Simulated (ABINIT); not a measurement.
# BiTeI (P3m1): making up for missing bands

Can a closure trick stand in for empty bands in GW on BiTeI (P3m1)?

Program: ABINIT 10.8.3. Level of theory: LDA and many-body steps on it, plane waves. Results are calculated unless marked as measured.

## Step 1: The structure

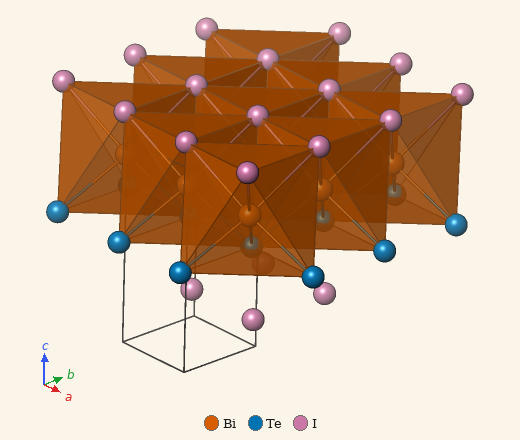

The cell as given, slightly off an axis (bismuth orange, tellurium blue, iodine pink). 2×2×1 cells are drawn. Bonds to atoms that aren't drawn are left out. Some periodic images of atoms are drawn too.

 The runs that relaxed it are not among those shown. Spin-orbit coupling is left out unless a step names it.

## Step 2: Empty states on the mesh, 3×3×2 mesh, 281 bands

This step: ABINIT 10.8.3; DFT, LDA, plane waves, norm-conserving pseudopotentials.

The sums over transitions need many empty states on a uniform mesh; this step solves for them.

run.abi

```
acell 3*1.0 Angstrom
rprim 
  4.339000001720 -0.000000000399 0.000000000000
  -2.169500000514 3.757684228710 0.000000000000
  0.000000000000 0.000000000000 6.854000000000
ntypat 3
znucl 83 52 53
natom 3
typat 1 2 3
xred 
  -0.000000000000 -0.000000000000 0.921045105949
  0.666666666667 0.333333333333 0.674954292903
  0.333333333333 0.666666666667 0.223300591148
pp_dirpath "pseudos"
pseudos "Bi.upf, Te.upf, I.upf"
ecut 34
ngkpt 3 3 2
nshiftk 1
shiftk 0 0 0
kptopt 1
chksymbreak 0
iscf -2
irdden 1
istwfk *1
nband 281
nbdbuf 24
tolwfr 1e-09
nstep 60
prtvol 0
indata_prefix "in"
outdata_prefix "out"
tmpdata_prefix "tmp"
```

On the command line:

```bash
$ OMP_NUM_THREADS=1 mpirun -n 8 abinit run.abi > log
```

Numbers of over 12 decimals in the logs are rounded to 6 here.

The program printed:

```text
.Version 10.8.3 of ABINIT. v10.8.2 released Aug 2026.

 Symmetries : space group P3 m 1 (#156); Bravais hP (primitive hexag.)
[... echo of the input left out ...]
== DATASET  1 ==================================================================
-   mpi_nproc: 8, omp_nthreads: 1 (-1 if OMP is not activated)
-    --> not optimal distribution: autoparal keyword recommended in input file <--

--- !DatasetInfo
iteration_state: {dtset: 1, }
dimensions: {natom: 3, nkpt: 6, mband: 281, nsppol: 1, nspinor: 1, nspden: 1, mpw: 7173, }
cutoff_energies: {ecut:  34.0, pawecutdg:  -1.0, }
[...]
3.38599    3.42529    3.42529    3.43597    3.43597    3.43771    3.45650    3.45702
   3.46637    3.46637    3.48712    3.51473    3.51881    3.51911    3.53813    3.55183
   3.57625
 prteigrs : prtvol=0 or 1, do not print more k-points.

== END DATASET(S) ==============================================================
================================================================================

 -outvars: echo values of variables after computation  --------
            nband         281
             nkpt           6
          spgroup         156
 [... the other variables as echoed above ...]

 Calculation completed.
```

Elapsed: 1.9 min, on 8 MPI ranks of Arm Neoverse V1, shared host; peak memory 0.9 GiB.

This step gave:

```
gap                                                           : 1.118 eV
k of the valence top                                          : 0, 0, 0.5
k of the conduction bottom                                    : 0, 0, 0.5
least direct gap                                              : 1.118 eV
k points computed                                             : 6
lowest point of the top converged band, above the valence top : 87.8743 eV
```

On this mesh the gap is 1.118 eV.

The density comes from a self-consistent run that is not shown.

## Step 3: Screening, 3×3×2 mesh, 257 bands, screening to 152.4 eV

The RPA dielectric matrix is built and inverted for each q.

This step: RPA screening on LDA, plane waves, norm-conserving pseudopotentials.

run.abi: that of step 2 with these lines changed.

```diff
@@ -21,10 +21,11 @@
 chksymbreak 0
-iscf -2
-irdden 1
 istwfk *1
-nband 281
-nbdbuf 24
-tolwfr 1e-09
-nstep 60
-prtvol 0
+occopt 1
+irdwfk 1
+optdriver 3
+nband 257
+ecuteps 5.6
+inclvkb 2
+awtr 1
+symchi 1
 indata_prefix "in"
```

The program printed:

```text
.Version 10.8.3 of ABINIT. v10.8.2 released Aug 2026.

 Symmetries : space group P3 m 1 (#156); Bravais hP (primitive hexag.)
[... echo of the input left out ...]
== DATASET  1 ==================================================================
-   mpi_nproc: 8, omp_nthreads: 1 (-1 if OMP is not activated)

--- !DatasetInfo
iteration_state: {dtset: 1, }
dimensions: {natom: 3, nkpt: 6, mband: 257, nsppol: 1, nspinor: 1, nspden: 1, mpw: 7173, }
cutoff_energies: {ecut:  34.0, pawecutdg:  -1.0, }
electrons: {nelect:   3.80000000E+01, charge:   0.00000000E+00, occopt:   1.00000000E+00, tsmear:   1.00000000E-02, }

 SCREENING: Calculation of the susceptibility and dielectric matrices

 Based on a program developped by R.W. Godby, V. Olevano, G. Onida, and L. Reining.
 Incorporated in ABINIT by V. Olevano, G.-M. Rignanese, and M. Torrent.
.Using double precision arithmetic ; gwpc =  8

[... cell and pseudopotentials left out ...]
--------------------------------------------------------------------------------

 ==== K-mesh for the wavefunctions ====
 Number of points in the irreducible wedge :     6
[... list of points left out ...]
 Together with  6 symmetry operations and time-reversal symmetry
 yields    18 points in the full Brillouin Zone.

 ==== Q-mesh for the screening function ====
 Number of points in the irreducible wedge :     6
[... list of points left out ...]
 Together with  6 symmetry operations and time-reversal symmetry
 yields    18 points in the full Brillouin Zone.

 setmesh: FFT mesh size selected  =    27x   27x   48
          total number of points  =        34992

 vcoul_init : cutoff-mode = AUXILIARY_FUNCTION
 q-points for optical limit:   1
     1)      0.000010    0.000020    0.000030

- screening: taking advantage of time-reversal symmetry
- Maximum band index for partially occupied states nbvw = 19
- Remaining bands to be divided among processors   nbcw = 238
- Number of bands treated by each node ~29

 Number of electrons calculated from density =   38.0000; Expected =   38.0000
 average of density, n =  0.050389
 r_s =    1.6795
 omega_plasma =   21.6532 [eV]

 calculating chi0 at frequencies [eV] :
  1    0.000000E+00    0.000000E+00
  2    0.000000E+00    2.165320E+01

--------------------------------------------------------------------------------
  q-point number  1        q = ( 0.000000, 0.000000, 0.000000) [r.l.u.]
--------------------------------------------------------------------------------
[... chi0 elements left out ...]
 For q-point:  0.000010 0.000020 0.000030
  dielectric constant =  15.6301
  dielectric constant without local fields =  18.9581

  Average fulfillment of the sum rule on Im[epsilon] for q-point    1 :    107.78  [%]
[... wings left out ...]
  q-point number  2        q = ( 0.333333, 0.000000, 0.000000) [r.l.u.]
--------------------------------------------------------------------------------
[... chi0 elements left out ...]
  Average fulfillment of the sum rule on Im[epsilon] for q-point    2 :    116.30  [%]

 [... 4 further q-points ...]
```

The job ended after 56 s (8 MPI ranks; peak memory 2.3 GiB; 7.4 min of CPU time).

This step gave:

```
ε∞ with local fields, on this mesh, along the program's q direction : 15.63
the same without local fields                                       : 18.96
plasma frequency                                                    : 21.65 eV
plane waves in the screening matrix                                 : 487
```

Local fields lower ε∞ by 18 %. On a Γ-centred mesh this coarse the value itself is usually too large, while a short band sum pulls it down.

## Step 4: 257 bands

The self-energy is evaluated for the states that the input lists, and the levels follow from it, in one-shot runs by the linearised quasiparticle equation.

This step: G0W0 on LDA, plane waves, norm-conserving pseudopotentials.

run.abi: that of step 3 with these lines changed.

```diff
@@ -24,8 +24,17 @@
 irdwfk 1
-optdriver 3
+optdriver 4
 nband 257
+gwcalctyp 0
+ecutsigx 34
+symsigma 1
+nkptgw 2
+kptgw 
+  0.0000000000 0.0000000000 0.5000000000
+  0.0000000000 0.0000000000 0.0000000000
+bdgw 
+  17 22
+  17 22
 ecuteps 5.6
-inclvkb 2
-awtr 1
-symchi 1
+irdscr 1
+ppmodel 1
 indata_prefix "in"
```

The program printed:

```text
.Version 10.8.3 of ABINIT. v10.8.2 released Aug 2026.

 Symmetries : space group P3 m 1 (#156); Bravais hP (primitive hexag.)
[... echo of the input left out ...]
== DATASET  1 ==================================================================
-   mpi_nproc: 8, omp_nthreads: 1 (-1 if OMP is not activated)

--- !DatasetInfo
iteration_state: {dtset: 1, }
dimensions: {natom: 3, nkpt: 6, mband: 257, nsppol: 1, nspinor: 1, nspden: 1, mpw: 7173, }
cutoff_energies: {ecut:  34.0, pawecutdg:  -1.0, }
electrons: {nelect:   3.80000000E+01, charge:   0.00000000E+00, occopt:   1.00000000E+00, tsmear:   1.00000000E-02, }

 SIGMA: Calculation of the GW corrections

 Based on a program developped by R.W. Godby, V. Olevano, G. Onida, and L. Reining.
 Incorporated in ABINIT by V. Olevano, G.-M. Rignanese, and M. Torrent.
.Using double precision arithmetic ; gwpc =  8

[... cell and pseudopotentials left out ...]
--------------------------------------------------------------------------------

 ==== K-mesh for the wavefunctions ====
 Number of points in the irreducible wedge :     6
[... list of points left out ...]
 Together with  6 symmetry operations and time-reversal symmetry
 yields    18 points in the full Brillouin Zone.

 ==== Q-mesh for screening function ====
 Number of points in the irreducible wedge :     6
[... list of points left out ...]
 Together with  6 symmetry operations and time-reversal symmetry
 yields    18 points in the full Brillouin Zone.

 vcoul_init : cutoff-mode = AUXILIARY_FUNCTION
 q-points for optical limit:   1
     1)      0.000010    0.000020    0.000030
 setmesh: FFT mesh size selected  =    40x   40x   72
          total number of points  =       115200

 Number of electrons calculated from density =   38.0000; Expected =   38.0000
 average of density, n =  0.050389
 r_s =    1.6795
 omega_plasma =   21.6532 [eV]

 === KS Band Gaps ===
  >>>> For spin  1
   Minimum direct gap =   1.1181 [eV], located at k-point      :   0.0000  0.0000  0.5000
   Fundamental gap    =   1.1181 [eV], Top of valence bands at :   0.0000  0.0000  0.5000
                                       Bottom of conduction at :   0.0000  0.0000  0.5000
 SIGMA fundamental parameters:
 PLASMON POLE MODEL  1
 number of plane-waves for SigmaX                 7173
 number of plane-waves for SigmaC and W            487
 number of plane-waves for wavefunctions          7173
 number of bands                                   257
 number of independent spin polarizations            1
 number of spinorial components                      1
 number of k-points in IBZ                           6
 number of q-points in IBZ                           6
 number of symmetry operations                       6
 number of k-points in BZ                           18
 number of q-points in BZ                           18
 number of frequencies for dSigma/dE                 9
 frequency step for dSigma/dE [eV]                0.25
 number of omega for Sigma on real axis              0
 max omega for Sigma on real axis  [eV]           0.00
 zcut for avoiding poles [eV]                     0.10

 EPSILON^-1 parameters (SCR file):
 dimension of the eps^-1 matrix on file            487
 dimension of the eps^-1 matrix used               487
 number of plane-waves for wavefunctions          7173
 number of bands                                   257
 number of q-points in IBZ                           6
 number of frequencies                               2
 number of real frequencies                          1
 number of imag frequencies                          1

 matrix elements of self-energy operator (all in [eV])

 Perturbative Calculation

--- !SelfEnergy_ee
iteration_state: {dtset: 1, }
kpoint     : [   0.000,    0.000,    0.500, ]
spin       : 1
KS_gap     :    1.118
QP_gap     :    1.578
Delta_QP_KS:    0.460
data: !SigmaeeData |
     Band     E0 <VxcDFT>   SigX SigC(E0)      Z dSigC/dE  Sig(E)    E-E0       E
       17   2.320 -11.982 -14.297   1.540   0.778  -0.285 -12.586  -0.604   1.716
       18   2.320 -11.982 -14.297   1.540   0.778  -0.285 -12.586  -0.604   1.716
       19   2.933 -12.013 -13.441   0.835   0.783  -0.276 -12.478  -0.465   2.467
       20   4.051 -10.935  -7.905  -3.037   0.794  -0.260 -10.940  -0.005   4.045
       21   4.757 -11.357  -8.547  -2.901   0.789  -0.267 -11.429  -0.071   4.685
       22   4.757 -11.357  -8.547  -2.901   0.789  -0.267 -11.429  -0.071   4.685

--- !SelfEnergy_ee
iteration_state: {dtset: 1, }
kpoint     : [   0.000,    0.000,    0.000, ]
spin       : 1
KS_gap     :    2.321
QP_gap     :    2.951
Delta_QP_KS:    0.630
data: !SigmaeeData |
     Band     E0 <VxcDFT>   SigX SigC(E0)      Z dSigC/dE  Sig(E)    E-E0       E
[...]
20   4.503 -10.960  -7.843  -3.080   0.789  -0.268 -10.931   0.029   4.533
       21   5.048 -11.603  -8.733  -2.966   0.787  -0.271 -11.679  -0.076   4.972
       22   5.048 -11.603  -8.733  -2.966   0.787  -0.271 -11.679  -0.076   4.972

== END DATASET(S) ==============================================================
================================================================================

 -outvars: echo values of variables after computation  --------
           etotal      0.0000000000E+00
            nband         257
             nkpt           6
          spgroup         156
 [... the other variables as echoed above ...]

 Calculation completed.
```

Elapsed: 31 s, on 8 MPI ranks; peak memory 2.4 GiB.

Numbers from this step:

```
G0W0 gap on the points computed              : 1.578 eV
starting gap on the mesh                     : 1.118 eV
k of the valence top                         : 0, 0, 0.5
k of the conduction bottom                   : 0, 0, 0.5
Z at the valence top                         : 0.783
Z at the conduction bottom                   : 0.794
least direct G0W0 gap on the computed points : 1.578 eV
```

The gap on the mesh goes from 1.12 eV to 1.58 eV, a correction of +0.46 eV.

## Step 5: Screening, 3×3×2 mesh, 40 bands, screening to 152.4 eV

This step: RPA screening on LDA, plane waves, norm-conserving pseudopotentials.

run.abi: that of step 4 with these lines changed.

```diff
@@ -24,17 +24,8 @@
 irdwfk 1
-optdriver 4
-nband 257
-gwcalctyp 0
-ecutsigx 34
-symsigma 1
-nkptgw 2
-kptgw 
-  0.0000000000 0.0000000000 0.5000000000
-  0.0000000000 0.0000000000 0.0000000000
-bdgw 
-  17 22
-  17 22
+optdriver 3
+nband 40
 ecuteps 5.6
-irdscr 1
-ppmodel 1
+inclvkb 2
+awtr 1
+symchi 1
 indata_prefix "in"
```

The program printed:

```text
.Version 10.8.3 of ABINIT. v10.8.2 released Aug 2026.

 Symmetries : space group P3 m 1 (#156); Bravais hP (primitive hexag.)
[... echo of the input left out ...]
== DATASET  1 ==================================================================
-   mpi_nproc: 8, omp_nthreads: 1 (-1 if OMP is not activated)

--- !DatasetInfo
iteration_state: {dtset: 1, }
dimensions: {natom: 3, nkpt: 6, mband: 40, nsppol: 1, nspinor: 1, nspden: 1, mpw: 7173, }
cutoff_energies: {ecut:  34.0, pawecutdg:  -1.0, }
electrons: {nelect:   3.80000000E+01, charge:   0.00000000E+00, occopt:   1.00000000E+00, tsmear:   1.00000000E-02, }

 SCREENING: Calculation of the susceptibility and dielectric matrices

 Based on a program developped by R.W. Godby, V. Olevano, G. Onida, and L. Reining.
 Incorporated in ABINIT by V. Olevano, G.-M. Rignanese, and M. Torrent.
.Using double precision arithmetic ; gwpc =  8

[... cell and pseudopotentials left out ...]
--------------------------------------------------------------------------------

 ==== K-mesh for the wavefunctions ====
 Number of points in the irreducible wedge :     6
[... list of points left out ...]
 Together with  6 symmetry operations and time-reversal symmetry
 yields    18 points in the full Brillouin Zone.

 ==== Q-mesh for the screening function ====
 Number of points in the irreducible wedge :     6
[... list of points left out ...]
 Together with  6 symmetry operations and time-reversal symmetry
 yields    18 points in the full Brillouin Zone.

 setmesh: FFT mesh size selected  =    27x   27x   48
          total number of points  =        34992

 vcoul_init : cutoff-mode = AUXILIARY_FUNCTION
 q-points for optical limit:   1
     1)      0.000010    0.000020    0.000030

- screening: taking advantage of time-reversal symmetry
- Maximum band index for partially occupied states nbvw = 19
- Remaining bands to be divided among processors   nbcw = 21
- Number of bands treated by each node ~2

 Number of electrons calculated from density =   38.0000; Expected =   38.0000
 average of density, n =  0.050389
 r_s =    1.6795
 omega_plasma =   21.6532 [eV]

 calculating chi0 at frequencies [eV] :
  1    0.000000E+00    0.000000E+00
  2    0.000000E+00    2.165320E+01

--------------------------------------------------------------------------------
  q-point number  1        q = ( 0.000000, 0.000000, 0.000000) [r.l.u.]
--------------------------------------------------------------------------------
[... chi0 elements left out ...]
 For q-point:  0.000010 0.000020 0.000030
  dielectric constant =  15.4366
  dielectric constant without local fields =  18.8486

  Average fulfillment of the sum rule on Im[epsilon] for q-point    1 :     32.20  [%]
[... wings left out ...]
  q-point number  2        q = ( 0.333333, 0.000000, 0.000000) [r.l.u.]
--------------------------------------------------------------------------------
[... chi0 elements left out ...]
  Average fulfillment of the sum rule on Im[epsilon] for q-point    2 :     41.20  [%]

 [... 4 further q-points ...]
```

Elapsed: 9.3 s, on 8 MPI ranks; peak memory 1.5 GiB.

This step gave:

```
ε∞ with local fields, on this mesh, along the program's q direction : 15.44
the same without local fields                                       : 18.85
plasma frequency                                                    : 21.65 eV
plane waves in the screening matrix                                 : 487
```

[end of part 1 of 2]

[Paths, hosts, dates, memory and timing lines, banners, echoed tables and standing remarks are left out of the program output.]

[Logs are printed without paths, hosts, clocks, repeated set-up lines and the standing remarks that a program may print on its own settings, such as how far it seeks lower states.]

[Runs of the session that timed out or met a known fault of the program may be left out.]

[Hosts, paths, dates, database ids (printed as entryN), source tags and the programs' standing remarks are cut or masked in the printed files.]

[G0W0 gaps are taken among the corrected bands and points alone; a level outside them can change the order at an edge.]

[Where the unnamed code stands beside ABINIT at settings called matched, ABINIT's density can come from a denser mesh and the files from another edition; pairs whose starting gaps differed by over 0.03 eV were left out, so agreement reads better than it is.]
